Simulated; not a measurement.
SrCl$_{2}$: field-gradient calculation

- system: SrCl$_{2}$ (Fm-3m, 3 atoms in the cell)
- method: DFT, PBE, plane-wave PAW, default files, scalar-relativistic, no spin polarisation

The structure derives from an entry of the Crystallography Open Database. Figures and captions count atoms from 1; the log counts them from 0 in places.

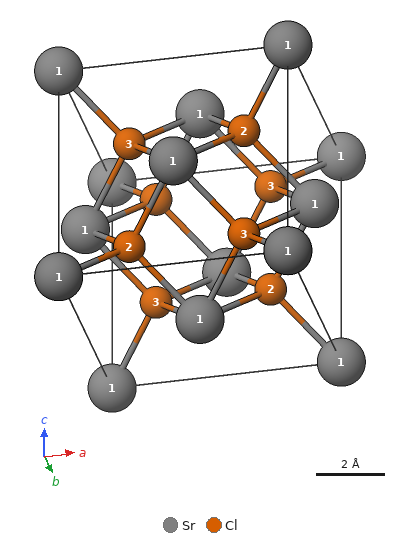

*The structure as given in the input (ball-and-stick view of the cell 4 times as large as that of the calculation, set on its symmetry axes, seen at an oblique angle; atoms are numbered from 1 in the order of the input).*

### Input file
```yaml
crystal:
  lattice:
    - [0.0, 3.4855, 3.4855]
    - [3.4855, 0.0, 3.4855]
    - [3.4855, 3.4855, 0.0]
  atoms:
    - { symbol: Sr, position: [0.0, 0.0, 0.0] }
    - { symbol: Cl, position: [0.25, 0.25, 0.25] }
    - { symbol: Cl, position: [0.75, 0.75, 0.75] }
kpoints:
  mp_grid: { grid: [7, 7, 7] }
scf:
  occupations: { method: fermi_dirac, width: 0.02 }
hamiltonian:
  xc: pbe
  pseudopotentials: { kind: paw }
output:
  forces: true
  stress: true
  populations: true
  efg:
    quadrupole_moments_barn: { Sr: 0.305, Cl: -0.08112 }
    contact_densities: true
```

Hardware: 1 thread of Arm Neoverse N1, 24 GiB of memory available, shared host.

Command:
```bash
dft run input.yaml --threads 1 --pin off --max-ram 3072MiB --backend cpu --events-out ev --progress --plain --runs-dir out
```

### Log
```
Sr: output.efg is read without spin–orbit coupling, which moves field gradients at and beside such atoms by some per cent and up to a factor of two; PAW files take it under magnetization.noncollinear and magnetization.spin_orbit
Engine: dft, aarch64-unknown-linux-gnu
Pseudopotentials: kind: paw
Pseudopotential: Sr, paw, valence charge 10, recommended cutoff 420 eV (normal), Sr.paw
Pseudopotential: Cl, paw, valence charge 7, recommended cutoff 420 eV (normal), Cl.paw
Functional definition: PBE
  parameter kappa = 0.804
  parameter beta = 0.06672455060314922
  exchange = pbe_x(kappa = kappa, mu = beta*pi^2/3)
  correlation = pbe_c(beta = beta)
Crystal: 3 atoms, lattice volume = 84.689 Å³
Basis set: ecut = 420 eV, 1639 PW (Γ), exchange–correlation on 72×72×72 points (8 copies of the dense FFT grid, shifted against one another)
Bands: 16, of which v1, the nominal top of the filled ones, is band 12 counted from 1 (11 counted from 0)
Symmetry: 48 space group operations
Space group: Fm-3m (ITA 225), of the structure as read, at distance tolerance 4.4e-5 Å
k-points: 20 of 343
Non-local potential: Sr, projectors of the file, l = 0: 3, l = 1: 2, l = 2: 2
Non-local potential: Cl, projectors of the file, l = 0: 2, l = 1: 2, l = 2: 2
PAW form: soft (Blöchl's): semilocal exchange-correlation on the pseudo side does not see the compensation charge
PAW one-centre angular grid: Sr, 110 points (default); XC on 64 Gauss nodes
PAW one-centre angular grid: Cl, 110 points (default); XC on 64 Gauss nodes
Initial density: superposition of atomic densities (neutral atoms: chi_scale 0, normalization atom), corrected by the library's trained network
Initial wavefunctions: pseudopotential atomic-orbital guess
Functional: x = pbe(κ = 0.804, μ = 0.2195149727645171), c = pbe(β = 0.06672455060314922)
SCF iter   1: F=—  HF=-5710.721875 eV  |F-HF|=—  |Δ(HF+E_count)|=         —  Δρ=3.55e-4  dr2=5.75e-5  ethr=1.77e-3  ⟨swp⟩=9.5  Hψ=2351  notcnv=0
preconditioner: auto → none  [insulator: Δε(μ)=5.387 eV  Ē_g=14.087 eV  σ=0.020 eV  W_gap=1.00  n_scr=14 (ndim 8)  ℏωp=18.9 eV  f_vac=0.093  D(μ)=0.00/eV (n_scr^D=0)  ε∞_Penn≈2.8]
SCF iter   2: F=—  HF=-5710.723443 eV  |F-HF|=—  |Δ(HF+E_count)|=   1.57e-3  Δρ=1.84e-4  dr2=1.30e-5  ethr=2.40e-7  ⟨swp⟩=3.9  Hψ=1088  notcnv=0
SCF iter   3: F=—  HF=-5710.723478 eV  |F-HF|=—  |Δ(HF+E_count)|=   3.48e-5  Δρ=9.44e-5  dr2=2.71e-6  ethr=5.43e-8  ⟨swp⟩=2.0  Hψ=473  notcnv=0
SCF iter   4: F=—  HF=-5710.723507 eV  |F-HF|=—  |Δ(HF+E_count)|=   2.96e-5  Δρ=1.28e-5  dr2=1.57e-7  ethr=1.13e-8  ⟨swp⟩=2.0  Hψ=603  notcnv=0
iter 5 did not close the SCF: its close was put off for the readings that it lacked (scf_convergence_deferred on its scf_iter line)
SCF iter   5: F=-5710.723508 eV  HF=-5710.723508 eV  |F-HF|=1.52e-8  |Δ(HF+E_count)|=   4.56e-8  Δρ=7.30e-6  dr2=3.75e-8  ethr=6.56e-10  ⟨swp⟩=2.3  Hψ=508  notcnv=0
SCF iter   6: F=-5710.723508 eV  HF=-5710.723508 eV  |F-HF|=1.23e-9  |Δ(HF+E_count)|=   2.53e-8  Δρ=2.86e-6  dr2=5.55e-9  ethr=1.56e-10  ⟨swp⟩=2.5  Hψ=1190  notcnv=0
SCF 1 converged in 6 iterations: F = -5710.723508 eV  dr2 = 5.55e-9
  greatest PAW one-centre occupation: 0.986 electrons in one spin orbital (limit 2), on the Sr atom at site 0 (counted from 0), in its partial waves of l = 0
```

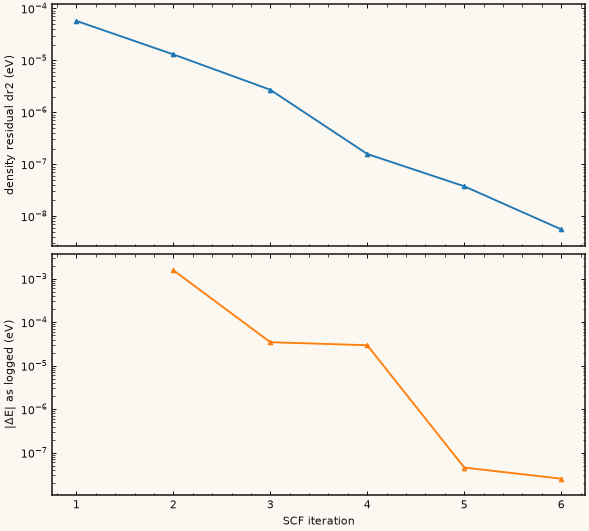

*Convergence of the self-consistent field: density residual dr2 and size of the energy change against the SCF iteration.*

The residual falls at every step.

```
SCF converged after 6 iterations
Free energy (F): -5710.723508 eV
Harris-Foulkes:  -5710.723508 eV  (|F-HF|=1.23e-9)
Internal energy: -5710.723508 eV  (E = F + TS)
E sigma→0 (E₀):  -5710.723508 eV
Fermi energy:    5.806228 eV
--- Per-component energies (eV) ---
  E_band       = -146.427127
  E_kinetic    = 568.720770
  E_local      = -1180.602265  (includes V_loc(G=0)·N_el)
  E_nonlocal   = 258.829207
  E_hartree    = 324.624161
  E_xc         = -389.117445
  E_vxc        = -408.077580  (∫ρ·V_xc dr)
  E_paw        = -4013.364865  (= ΣΔE_a)
  E_vpaw       = -34.547543  (= ΣTr[D̂ρ^β])
  E_aug_tail   = 0.000179  (compensation charges beyond the density's cutoff)
  E_ewald      = -1279.813249
  E_smearing   = -0.000000  (= −TS)
  E_closure    = 0.000000  (closes the sum)
  Σ components = -5710.723508   (vs F -5710.723508, Δ=0.00e0)
--- Forces (eV/Å), atoms counted from 1 ---
  atom   1  Sr    -0.00000000     0.00000000     0.00000000
  atom   2  Cl    -0.00000000     0.00000000     0.00000000
  atom   3  Cl     0.00000000     0.00000000     0.00000000
  max |Σ_I F_I| component: 2.89e-18 eV/Å
--- Stress (GPa, compression-positive) ---
        1.081794       0.000000       0.000000
        0.000000       1.081794       0.000000
       -0.000000      -0.000000       1.081794
  P = ⅓ Tr σ = 1.0818 GPa (10.818 kbar)
--- PAW observables at the nuclei: V_zz in 10²¹ V/m², potentials from the cell's mean, atoms counted from 1 ---
  atom   1  Sr V_zz =    -0.000000   η = 0.0000   by run symmetry: forbidden   C_q = -0.0000 MHz
            electrostatic potential = -5505.306340 V   contact ρ = 401062.540373 e/Å³
  atom   2  Cl V_zz =    +0.000000   η = 0.0000   by run symmetry: forbidden   C_q = -0.0000 MHz
            electrostatic potential = -1774.973656 V   contact ρ = 24093.542964 e/Å³
  atom   3  Cl V_zz =    +0.000000   η = 0.0000   by run symmetry: forbidden   C_q = -0.0000 MHz
            electrostatic potential = -1774.973656 V   contact ρ = 24093.542964 e/Å³
--- Band table (eV; the first three rows and the last of 20) ---
  k-point 0: bands = ["-29.6920", "-11.6885", "-11.6885", "-11.6885", "-10.1845", "-9.3315", "0.9959", "0.9959", "0.9959", "2.7870", "2.7870", "2.7870", "8.4750", "9.2242", "9.2242", "12.0981"]
  k-point 1: bands = ["-29.6914", "-11.7599", "-11.6912", "-11.6912", "-10.0654", "-9.3750", "1.0712", "1.0712", "1.1360", "2.5494", "2.6753", "2.6753", "8.9254", "9.3841", "9.3841", "11.2557"]
  k-point 2: bands = ["-29.6900", "-11.8895", "-11.6972", "-11.6972", "-9.8559", "-9.4389", "1.2715", "1.2715", "1.4414", "2.0888", "2.4081", "2.4081", "9.6844", "9.6844", "9.7704", "10.9517"]
  k-point 19: bands = ["-29.6877", "-11.9210", "-11.8654", "-11.7193", "-9.5458", "-9.4886", "0.6620", "0.9789", "1.7304", "2.0720", "2.7438", "2.9793", "9.2915", "10.2170", "10.3322", "10.5303"]
--- Löwdin populations: 3 sites ---
  site symbol       q [e]
     0     Sr      8.3505
     1     Cl      7.7291
     2     Cl      7.7291
  spilling = 0.007968 (of n_electrons = 24.000000)
```

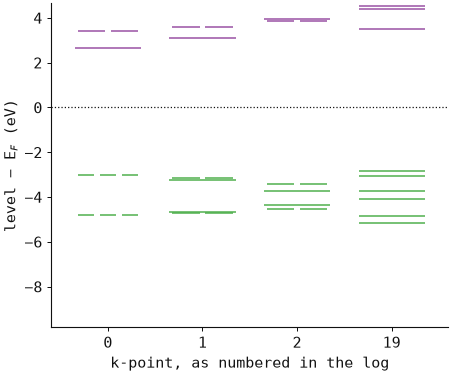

*Kohn–Sham levels near the Fermi level (dotted) at the few k-points that the log prints; levels within 0.02 eV of each other stand side by side.*

Among these points the highest filled and lowest empty levels are 5.50 eV apart; the gap on the full mesh, 5.39 eV, has an edge at a point that isn't printed.

### Results in brief

```json
{"quantity": "outcome", "value": "converged"}
{"quantity": "space group (tolerance 0.01 Å)", "value": "Fm-3m (225)"}
{"quantity": "electrons treated", "value": "24"}
{"quantity": "free energy", "value": "−5710.7235 eV"}
{"quantity": "Fermi energy", "value": "5.806 eV"}
{"quantity": "gap on the k-point mesh", "value": "5.39 eV"}
{"quantity": "pressure", "value": "1.08 GPa"}
{"quantity": "field gradient V_zz (10²¹ V/m²)", "value": "zero at all sites"}
{"quantity": "largest force (length of the vector)", "value": "under 0.001 eV/Å"}
{"quantity": "wall time", "value": "5.7 s"}
{"quantity": "peak memory", "value": "0.36 GiB"}
```

### Remarks

The program warns: the field gradients leave out spin–orbit coupling.
